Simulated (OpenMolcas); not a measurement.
**Multiconfigurational calculation, with input and output: Cr³⁺**

Cr³⁺, among 6 point charges of −2.2 e at 2.02 Å, tetragonal octahedron (D4h), axial distortion 1.11, whose field is part of the energies. Computed at this level: state-averaged CASSCF, active space 3 electrons in the shell 3d, basis ANO-RCC-VDZP, DKH2 scalar Hamiltonian, spin-orbit coupling by RASSI with atomic mean-field integrals (OpenMolcas).

## The input
```
&GATEWAY
Coord
1

Cr 0.0 0.0 0.0
Basis=ANO-RCC-VDZP
Group=XYZ
NoMove
AngMom=0.0 0.0 0.0
AMFI
XField
3 Angstrom 0
2.020000 0.000000 0.000000 -2.200000
0.000000 2.020000 0.000000 -2.200000
0.000000 0.000000 2.242200 -2.200000
&SEWARD
&RASSCF
FileOrb=start.orb
Symmetry=1
Spin=4
nActEl=3 0 0
Inactive=3 6
Ras2=5 0
CIRoot=10 10 1
SDav=10
CIMx=300
Iter=120 100
PrWF=0.3
OrbListing=Nothing
MaxOrb=0
>>> COPY $Project.JobIph JOB001
&RASSCF
FileOrb=start.orb
Symmetry=1
Spin=2
nActEl=3 0 0
Inactive=3 6
Ras2=5 0
CIRoot=40 40 1
SDav=40
CIMx=300
Iter=120 100
PrWF=0.3
OrbListing=Nothing
MaxOrb=0
>>> COPY $Project.JobIph JOB002
&RASSI
NrOfJobIphs=2 10 40
1 2 3 4 5 6 7 8 9 10
1 2 3 4 5 6 7 8 9 10 11 12 13 14 15 16 17 18 19 20 21 22 23 24 25 26 27
28 29 30 31 32 33 34 35 36 37 38 39 40
IphNames
JOB001
JOB002
EJob
SpinOrbit
DIPRint=1.0
SOCoupling=1000.0
Subsets=2
Property=9
'ANGMOM' 1 'ANGMOM' 2 'ANGMOM' 3 'MLTPL  1' 1 'MLTPL  1' 2 'MLTPL  1' 3
'AMFI' 1 'AMFI' 2 'AMFI' 3
SOProperty=3
'ANGMOM' 1 'ANGMOM' 2 'ANGMOM' 3
```

The file start.orb holds starting orbitals from an earlier step. A driver script formed the levels outside the program, from RASSI's spin-orbit matrix and the active-space energies, averaged over the components of each term or state.

Hardware: 1 thread of Arm Neoverse V2, 24 GiB of memory available, shared host.

Run as:
```bash
OMP_NUM_THREADS=1 MOLCAS_MEM=1689 MOLCAS_PROJECT=a pymolcas a.inp > a.log  # once for each step of the input, in one work folder
```

## The program's output (extracts)
```
--- SEWARD ---
Basis set label: CR.ANO-RCC...5S4P2D1F.

      Electronic valence basis set:
      ------------------
      Associated Effective Charge  24.000000 au
      Associated Actual Charge     24.000000 au
      Nuclear Model: Point charge

      Shell  nPrim  nBasis  Cartesian Spherical Contaminant
         s      21       5        X
         p      15       4        X
         d      10       2                 X
         f       6       1                 X
                  Relativistic Douglas-Kroll-Hess integrals:
                    - DKH order of Hamiltonian: 2
                    - DKH order of Properties : 0
                  Atomic mean-field integrals
--- RASSCF ---
Wave function specifications:
      -----------------------------

      Number of closed shell electrons          18
      Number of electrons in active shells       3
      Max number of holes in RAS1 space          0
      Max nr of electrons in RAS3 space          0
      Number of inactive orbitals                9
      Number of active orbitals                  5
      Number of secondary orbitals              20
      Spin quantum number                      1.5
      State symmetry                             1
Orbital specifications:
      -----------------------

      Symmetry species                           1   2
                                                ag  au
      Frozen orbitals                            0   0
      Inactive orbitals                          3   6
      Active orbitals                            5   0
      RAS1 orbitals                              0   0
      RAS2 orbitals                              5   0
      RAS3 orbitals                              0   0
      Secondary orbitals                         7  13
      Deleted orbitals                           0   0
      Number of basis functions                 15  19
      Number of CSFs                            10
      Number of root(s) required                10
      Iter CI   SX   CI       RASSCF       Energy    max ROT     max BLB   max BLB  Level Ln srch  Step   QN
          iter iter root      energy       change     param      element    value   shift minimum  type update
 Nr of preliminary CI iterations:   1
      Total energies have been shifted. Add                -1000.00 au
        1   1    7    0   -57.52739086    0.00E+00  -2.29E-01*   4  10 2 -3.86E-01*  0.13   0.00    SX    NO
        2   1    7    0   -57.75196415   -2.25E-01*  4.34E-02    6  12 2  2.05E-01*  0.41   0.00    SX    NO
        3   1    6    0   -57.76975167   -1.78E-02* -1.91E-02    4  10 2 -3.41E-02*  0.32   0.00    SX    NO
        4   1    6    0   -57.77119922   -1.45E-03*  5.08E-03    6  12 2  1.83E-02*  0.35   0.00    SX    NO
        5   1    6    0   -57.77136688   -1.68E-04* -1.54E-03    4  10 2 -4.74E-03*  0.34   0.76    QN   YES
        6   1    5    0   -57.77138754   -2.07E-05* -1.03E-04    6  12 2  2.14E-04*  0.34   1.02    QN   YES
        7   1    4    0   -57.77138761   -7.31E-08* -2.62E-05    6  12 2  6.62E-05   0.34   1.28    QN   YES
        8   1    3    0   -57.77138761   -4.17E-09  -1.55E-06    6   9 2 -2.52E-06   0.34   1.01    QN   YES
      Convergence after  8 iterations
        9   1    3    0   -57.77138761   -6.37E-12  -1.55E-06    5  11 2 -5.44E-07   0.34   1.01    QN   YES
      Natural orbitals and occupation numbers for root  1
      sym 1:   1.000000   0.000000  -0.000000   1.000000   1.000000
      Natural orbitals and occupation numbers for root  2
      sym 1:   0.970647   0.029353   1.000000   0.970647   0.029353
      Natural orbitals and occupation numbers for root  3
      sym 1:   0.029353   0.970647   0.029353   0.970647   1.000000
::    RASSCF root number  1 Total energy:  -1057.81949040
::    RASSCF root number  2 Total energy:  -1057.80206889
::    RASSCF root number  3 Total energy:  -1057.80206889
::    RASSCF root number  4 Total energy:  -1057.79681412
::    RASSCF root number  5 Total energy:  -1057.78552880
::    RASSCF root number  6 Total energy:  -1057.78318655
::    RASSCF root number  7 Total energy:  -1057.78318655
::    RASSCF root number  8 Total energy:  -1057.72246659
::    RASSCF root number  9 Total energy:  -1057.70953266
::    RASSCF root number 10 Total energy:  -1057.70953266
--- RASSCF ---
Wave function specifications:
      -----------------------------

      Number of closed shell electrons          18
      Number of electrons in active shells       3
      Max number of holes in RAS1 space          0
      Max nr of electrons in RAS3 space          0
      Number of inactive orbitals                9
      Number of active orbitals                  5
      Number of secondary orbitals              20
      Spin quantum number                      0.5
      State symmetry                             1
Orbital specifications:
      -----------------------

      Symmetry species                           1   2
                                                ag  au
      Frozen orbitals                            0   0
      Inactive orbitals                          3   6
      Active orbitals                            5   0
      RAS1 orbitals                              0   0
      RAS2 orbitals                              5   0
      RAS3 orbitals                              0   0
      Secondary orbitals                         7  13
      Deleted orbitals                           0   0
      Number of basis functions                 15  19
      Number of CSFs                            40
      Number of root(s) required                40
      Iter CI   SX   CI       RASSCF       Energy    max ROT     max BLB   max BLB  Level Ln srch  Step   QN
          iter iter root      energy       change     param      element    value   shift minimum  type update
 Nr of preliminary CI iterations:   1
      Total energies have been shifted. Add                -1000.00 au
        1   1    5    0   -57.65620539    0.00E+00  -1.28E-02    6  13 1 -1.16E-02*  0.33   0.00    SX    NO
        2   1    6    0   -57.65723983   -1.03E-03* -1.44E-03    4  12 2 -1.40E-02*  0.31   0.00    SX    NO
        3   1    5    0   -57.65732393   -8.41E-05* -1.22E-03    4  12 2  1.82E-03*  0.31   0.00    SX    NO
        4   1    5    0   -57.65733229   -8.36E-06* -2.38E-04    6  10 2 -1.39E-03*  0.31   0.00    SX    NO
        5   1    4    0   -57.65733322   -9.29E-07* -9.95E-05    4  12 2  3.29E-04*  0.31   0.76    QN   YES
        6   1    4    0   -57.65733335   -1.26E-07*  1.08E-05    3  10 1 -2.21E-05   0.31   1.04    QN   YES
        7   1    3    0   -57.65733335   -1.33E-09  -2.87E-06    3  10 1 -6.23E-06   0.31   1.19    QN   YES
      Convergence after  7 iterations
        8   1    3    0   -57.65733335   -4.73E-11  -2.87E-06    6  10 1  1.95E-07   0.31   1.19    QN   YES
      Natural orbitals and occupation numbers for root  1
      sym 1:   0.968316   0.173262   0.053394   0.968316   0.836713
      Natural orbitals and occupation numbers for root  2
      sym 1:   0.918989   0.093773   0.100622   0.918989   0.967627
      Natural orbitals and occupation numbers for root  3
      sym 1:   0.822488   0.246781   0.071808   1.237569   0.621354
::    RASSCF root number  1 Total energy:  -1057.73237587
::    RASSCF root number  2 Total energy:  -1057.72994170
::    RASSCF root number  3 Total energy:  -1057.72936961
::    RASSCF root number  4 Total energy:  -1057.72936961
::    RASSCF root number  5 Total energy:  -1057.72692829
::    RASSCF root number  6 Total energy:  -1057.72044606
::    RASSCF root number  7 Total energy:  -1057.71514599
::    RASSCF root number  8 Total energy:  -1057.71514599
::    RASSCF root number  9 Total energy:  -1057.71468431
::    RASSCF root number 10 Total energy:  -1057.70618790
::    RASSCF root number 11 Total energy:  -1057.70618790
::    RASSCF root number 12 Total energy:  -1057.70406575
::    RASSCF root number 13 Total energy:  -1057.70288314
::    RASSCF root number 14 Total energy:  -1057.69662874
::    RASSCF root number 15 Total energy:  -1057.69295721
::    RASSCF root number 16 Total energy:  -1057.69295721
::    RASSCF root number 17 Total energy:  -1057.68658720
::    RASSCF root number 18 Total energy:  -1057.68611654
::    RASSCF root number 19 Total energy:  -1057.68319706
::    RASSCF root number 20 Total energy:  -1057.68319706
::    RASSCF root number 21 Total energy:  -1057.68048602
::    RASSCF root number 22 Total energy:  -1057.68048602
::    RASSCF root number 23 Total energy:  -1057.67982637
::    RASSCF root number 24 Total energy:  -1057.67097735
::    RASSCF root number 25 Total energy:  -1057.66610105
::    RASSCF root number 26 Total energy:  -1057.66245457
::    RASSCF root number 27 Total energy:  -1057.66245457
::    RASSCF root number 28 Total energy:  -1057.65054377
::    RASSCF root number 29 Total energy:  -1057.61707548
::    RASSCF root number 30 Total energy:  -1057.61544531
--- RASSI ---
SPIN-FREE ENERGIES:
  (Shifted by EMIN (a.u.) =      -1057.8194904032)

 SF State       Relative EMIN(au)   Rel lowest level(eV)    D:o, cm**(-1)      L_eff

     1             0.0000000000        0.0000000000              0.0000         3.0
     2             0.0174215084        0.4740633931           3823.5791         3.0
     3             0.0174215084        0.4740633931           3823.5791         3.0
     4             0.0226762804        0.6170530253           4976.8683         3.0
     5             0.0339616031        0.9241423003           7453.7103         2.9
     6             0.0363038493        0.9878780661           7967.7739         3.0
     7             0.0363038493        0.9878780661           7967.7739         3.0
    11             0.0871145364        2.3705072989          19119.4308         4.0
    12             0.0895487060        2.4367444278          19653.6692         4.0
    13             0.0901207923        2.4523116876          19779.2277         4.0
    14             0.0901207923        2.4523116876          19779.2277         4.0
    15             0.0925621086        2.5187432900          20315.0347         4.1
     8             0.0970238086        2.6401523322          21294.2646         1.3
    16             0.0990443436        2.6951338886          21737.7208         4.0
    17             0.1043444093        2.8393560248          22900.9508         3.9
    18             0.1043444093        2.8393560248          22900.9508         3.9
    19             0.1048060914        2.8519190343          23002.2783         3.9
    10             0.1099577448        2.9921026640          24132.9355         1.0
     9             0.1099577448        2.9921026640          24132.9355         1.0
    20             0.1133025074        3.0831182922          24867.0260         4.1
    21             0.1133025074        3.0831182922          24867.0260         4.1
    22             0.1154246536        3.1408648321          25332.7833         4.4
    23             0.1166072654        3.1730453370          25592.3366         4.7
    24             0.1228616674        3.3432362864          26965.0192         4.0
    25             0.1265331933        3.4431435956          27770.8260         3.4
    26             0.1265331933        3.4431435956          27770.8260         3.4
    27             0.1329032016        3.6164803530          29168.8812         3.9
    28             0.1333738600        3.6292876188          29272.1788         2.0
    29             0.1362933395        3.7087307032          29912.9304         4.5
    30             0.1362933395        3.7087307032          29912.9304         4.5
    31             0.1390043870        3.7825020638          30507.9366         4.2
    32             0.1390043870        3.7825020638          30507.9366         4.2
    33             0.1396640371        3.8004520594          30652.7131         3.1
    34             0.1485130568        4.0412461509          32594.8484         4.8
    35             0.1533893485        4.1739368076          33665.0707         3.6
    36             0.1570358297        4.2731626175          34465.3808         3.4
    37             0.1570358297        4.2731626175          34465.3808         3.4
    38             0.1689466340        4.5972721137          37079.5002         3.6
    39             0.2024149269        5.5079907575          44424.9415         3.0
    40             0.2040450948        5.5523498870          44782.7220         3.0
Eigenvalues of complex Hamiltonian:
   -----------------------------------
  (Shifted by EMIN (a.u.) =      -1057.8194904032)

 SO State       Relative EMIN(au)   Rel lowest level(eV)    D:o, cm**(-1)     J-value

     1            -0.0002102972        0.0000000000              0.0000         2.7
     2            -0.0002102972        0.0000000000              0.0000         2.7
     3            -0.0001904714        0.0005394850              4.3512         2.5
     4            -0.0001904714        0.0005394850              4.3512         2.5
     5             0.0164285289        0.4527655229           3651.8002         2.3
     6             0.0164285289        0.4527655229           3651.8002         2.3
     7             0.0171288403        0.4718219654           3805.5008         2.7
     8             0.0171288403        0.4718219654           3805.5008         2.7
     9             0.0176730774        0.4866314120           3924.9470         2.7
    10             0.0176730774        0.4866314120           3924.9470         2.7
    11             0.0181437952        0.4994402959           4028.2577         2.4
    12             0.0181437952        0.4994402959           4028.2577         2.4
    13             0.0224290363        0.6160476474           4968.7594         2.6
    14             0.0224290363        0.6160476474           4968.7594         2.6
    15             0.0226353502        0.6216617337           5014.0400         2.5
    16             0.0226353502        0.6216617337           5014.0400         2.5
    17             0.0333717134        0.9138130594           7370.3994         2.7
    18             0.0333717134        0.9138130594           7370.3994         2.7
    19             0.0335726607        0.9192811137           7414.5022         2.7
    20             0.0335726607        0.9192811137           7414.5022         2.7
    21             0.0360211462        0.9859077991           7951.8827         2.8
    22             0.0360211462        0.9859077991           7951.8827         2.8
    23             0.0366345058        1.0025981650           8086.4996         3.5
    24             0.0366345058        1.0025981650           8086.4996         3.5
    25             0.0366371196        1.0026692892           8087.0732         2.8
    26             0.0366371196        1.0026692892           8087.0732         2.8
    27             0.0372632009        1.0197058297           8224.4822         3.5
    28             0.0372632009        1.0197058297           8224.4822         3.5
    29             0.0868493915        2.3690148136          19107.3931         3.2
    30             0.0868493915        2.3690148136          19107.3931         3.2
    31             0.0889160530        2.4252515393          19560.9728         3.3
    32             0.0889160530        2.4252515393          19560.9728         3.3
    33             0.0901865917        2.4598246589          19839.8239         4.1
    34             0.0901865917        2.4598246589          19839.8239         4.1
    35             0.0905752904        2.4704016897          19925.1334         3.9
    36             0.0905752904        2.4704016897          19925.1334         3.9
    37             0.0923877056        2.5197200186          20322.9125         2.4
    38             0.0923877056        2.5197200186          20322.9125         2.4
    39             0.0968461841        2.6410413982          21301.4354         1.6
    40             0.0968461841        2.6410413982          21301.4354         1.6
    41             0.0968602369        2.6414237966          21304.5197         2.0
Weights of the five most important spin-orbit-free states for each spin-orbit state.

 SO State  Total energy (au)           Spin-free states, spin, and weights
 -------------------------------------------------------------------------------------------------------
    1        -0.000210       1 1.5  0.9898    3 1.5  0.0047    2 1.5  0.0047    4 1.5  0.0004   19 0.5  0.0002
    2        -0.000210       1 1.5  0.9898    2 1.5  0.0047    3 1.5  0.0047    4 1.5  0.0004   19 0.5  0.0002
    3        -0.000190       1 1.5  0.9921    4 1.5  0.0037    2 1.5  0.0018    3 1.5  0.0018   17 0.5  0.0001
    4        -0.000190       1 1.5  0.9921    4 1.5  0.0037    2 1.5  0.0018    3 1.5  0.0018   17 0.5  0.0001
    5         0.016429       3 1.5  0.4957    2 1.5  0.4957    1 1.5  0.0032    6 1.5  0.0025    7 1.5  0.0025
    6         0.016429       3 1.5  0.4957    2 1.5  0.4957    1 1.5  0.0032    6 1.5  0.0025    7 1.5  0.0025
    7         0.017129       3 1.5  0.4954    2 1.5  0.4954    1 1.5  0.0060    5 1.5  0.0023    6 1.5  0.0003
    8         0.017129       2 1.5  0.4954    3 1.5  0.4954    1 1.5  0.0060    5 1.5  0.0023    7 1.5  0.0003
    9         0.017673       2 1.5  0.4951    3 1.5  0.4951    5 1.5  0.0047    1 1.5  0.0036    7 1.5  0.0005
   10         0.017673       3 1.5  0.4951    2 1.5  0.4951    5 1.5  0.0047    1 1.5  0.0036    6 1.5  0.0005
   11         0.018144       2 1.5  0.4958    3 1.5  0.4958    6 1.5  0.0027    7 1.5  0.0027    5 1.5  0.0023
   12         0.018144       2 1.5  0.4958    3 1.5  0.4958    6 1.5  0.0027    7 1.5  0.0027    5 1.5  0.0023
```

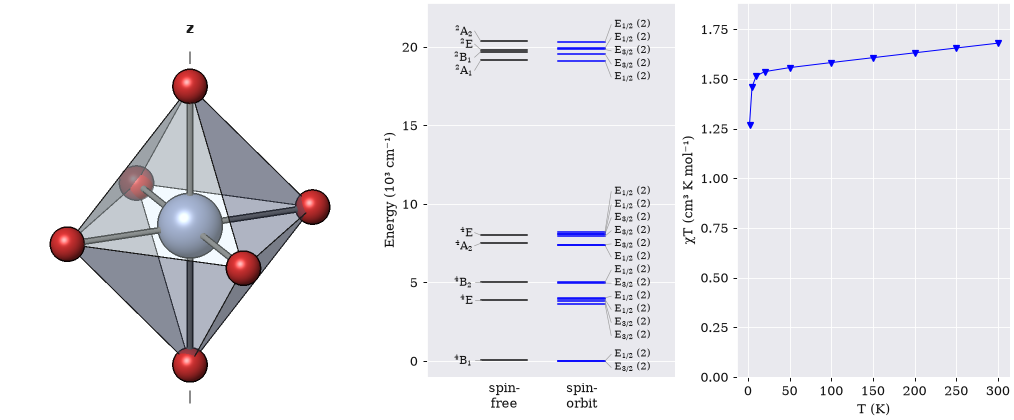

**Figure 1.** Cr³⁺ (3d³) among 6 point charges of −2.2 e at 2.02 Å, arranged as: tetragonal octahedron (D4h), axial distortion 1.11, with its levels and susceptibility. Labels give the representation in O, Td, D4 or D3 as the site allows (double group for half-integer spin) where it could be assigned and, in brackets, the degeneracy; spin-free states, where drawn, share the zero of the spin-orbit levels. Powder susceptibility by Van Vleck's formula. The ground level is E₃/₂, a Kramers doublet, 100 % from states of spin multiplicity 4. Its principal g values are 1.83, 3.59 and 3.59, easy-plane. The next level lies at 4.4 cm⁻¹ (E₁/₂). The lowest spin-free state is ⁴B₁, from the free-ion F term; of the same spin there follow at 3,820 cm⁻¹ (⁴E), 4,980 cm⁻¹ (⁴B₂) and 7,450 cm⁻¹ (⁴A₂) above it. χT is 1.27 cm³ K mol⁻¹ at 2 K and 1.68 at 300 K, an effective moment of 3.67 μB.

## Summary

- outcome: converged
- energy of the lowest spin-free term: −1057.81949 hartree
- energy of the lowest spin-orbit level: −1057.81970 hartree
- largest spread among components of a term: 0.0 cm⁻¹
- wall time: 9.9 s

## Notes

Without dynamic correlation the splittings between terms come out too large, often by 20 to 50 %. To bear in mind: point charges lack covalency, field too small at true ligand charges.
